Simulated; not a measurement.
# Ga3Se (Pm-3m): breakdown of dispersion, smearing and cutoff terms from a Python script

The task is a breakdown of dispersion, smearing and cutoff terms, for Ga3Se (Pm-3m).

Computed with an electronic-structure code, driven from Python. The levels of theory stand in the script.

## 1. The system

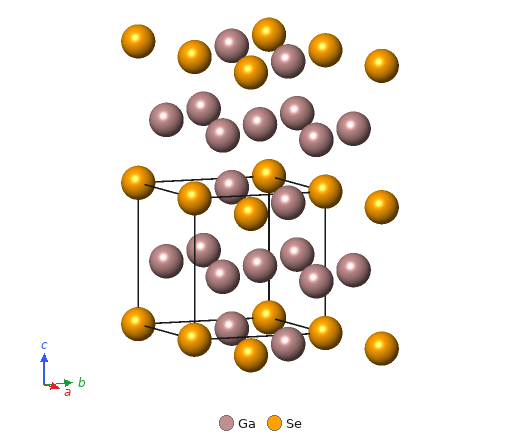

The structure that the script starts from, seen slightly off an axis (gallium pink, selenium orange). 2×1×2 cells are drawn. Atoms on cell faces are repeated.

The script holds or builds the structure itself.

## 2. The script

terms_ga3se.py

```python
"""Taking single terms out of the free energy of Ga3Se."""

import logging
import sys

import dft as az

logging.basicConfig(stream=sys.stdout, format="%(name)s: %(message)s")
log = logging.getLogger("calc")
log.setLevel(logging.INFO)


def main() -> None:
    crystal = (
        az.Lattice.of([4.432465, 0.0, 0.0], [0.0, 4.432465, 0.0], [0.0, 0.0, 4.432465])
        .atom("Ga", [0.0, 0.5, 0.5])
        .atom("Ga", [0.5, 0.0, 0.5])
        .atom("Ga", [0.5, 0.5, 0.0])
        .atom("Se", [0.0, 0.0, 0.0])
    )

    calc = (
        crystal.calculation()
        .kpoints(mesh=(5, 5, 5), center="gamma")  # sampling of the Brillouin zone
        .occupations("Fermi-Dirac", width=0.1)
    )
    with_term = calc.functional("rpbe", dispersion="d3bjatm").basis(380).cutoff_correction(530).run(threads=1).report
    without = calc.functional("rpbe").basis(380).run(threads=1).report
    finer = calc.functional("rpbe").basis(530).run(threads=1).report
    removed = az.free_energy_without(with_term, az.EnergyTerm.DISPERSION)
    log.info(f"dispersion term            {with_term['components']['e_disp']:.5f} eV")
    log.info(f"F less dispersion          {removed:.5f} eV, run without it {without['free_energy_ev']:.5f} eV")
    log.info(f"F less smearing term       {az.free_energy_without(without, az.EnergyTerm.SMEARING):.5f} eV")
    log.info(f"estimated gain to 530 eV   {with_term['cutoff_correction']['energy_ev']:.5f} eV, found {finer['free_energy_ev'] - without['free_energy_ev']:.5f} eV")


if __name__ == "__main__":
    main()
```

## 3. What the engine is handed

The package turns the script's settings into the engine's input (first run):

```yaml
crystal:
  lattice:
    - [4.432465, 0.0, 0.0]
    - [0.0, 4.432465, 0.0]
    - [0.0, 0.0, 4.432465]
  atoms:
    - { symbol: Ga, position: [0.0, 0.5, 0.5] }
    - { symbol: Ga, position: [0.5, 0.0, 0.5] }
    - { symbol: Ga, position: [0.5, 0.5, 0.0] }
    - { symbol: Se, position: [0.0, 0.0, 0.0] }
basis:
  ecutwfc: 380.0
kpoints:
  mp_grid:
    grid: [5, 5, 5]
    shift: [0.0, 0.0, 0.0]
hamiltonian:
  xc: rpbe
  dispersion: d3bjatm
scf:
  occupations:
    method: fermi_dirac
    width: 0.1
output:
  cutoff_correction: 530.0
```

## 4. Launch

On the command line:

```sh
$ python terms_ga3se.py
```

What it wrote:

```text
DeckWarning: basis.ecutwfc = 380 eV is below the records' recommended 420 eV, and the density's cutoff is lower with it unless basis.ecutrho_ratio is high enough to keep the records' density cutoff: compare with a run at a higher cutoff
calc: dispersion term            -5.77646 eV
calc: F less dispersion          -16841.08041 eV, run without it -16841.08041 eV
calc: F less smearing term       -16841.00916 eV
calc: estimated gain to 530 eV   -0.00707 eV, found -0.00700 eV
```

(Warnings from the package without file and line.)

Run time: 7.2 s. Hardware: 1 thread of Intel Xeon Platinum 8488C (Sapphire Rapids), shared host; peak memory 0.45 GiB.

## 5. What changed from run to run

The engine's inputs for the other runs:

Run 2, against run 1:

```diff
@@ -19 +18,0 @@
-  dispersion: d3bjatm
@@ -24,2 +22,0 @@
-output:
-  cutoff_correction: 530.0
```

Run 3, against run 1:

```diff
@@ -12 +12 @@
-  ecutwfc: 380.0
+  ecutwfc: 530.0
@@ -19 +18,0 @@
-  dispersion: d3bjatm
@@ -24,2 +22,0 @@
-output:
-  cutoff_correction: 530.0
```

## 6. Run by run

One row for each of the 3 runs:

```csv
run,cutoff (eV),dispersion,energy (eV/atom),SCF cycles,CPU time (s)
1,380,d3bjatm,-4211.7142,8,2.1
2,380,not set,-4210.2701,8,1.4
3,530,not set,-4210.2719,8,1.9
```

Energies are free energies F = E - TS of the smeared occupations. 

## 7. Outcome

| quantity | value |
| --- | --- |
| dispersion term | -5.77646 eV |
| runs compared | 3 |

**Reading.** All 3 runs converged. A total without «per atom» is that of the cell as typed. In some runs the cutoff lies under the one recommended for their potentials. The cell holds an odd number of electrons and is run without spin, so a magnetic state may lie lower. For a metal this k-point mesh is coarse: on a finer one energies can move by several to tens of meV an atom and pressures by half a GPa or more, differences at one mesh by less. The structure comes from a database of computed cells and needn't be a stable or known phase.
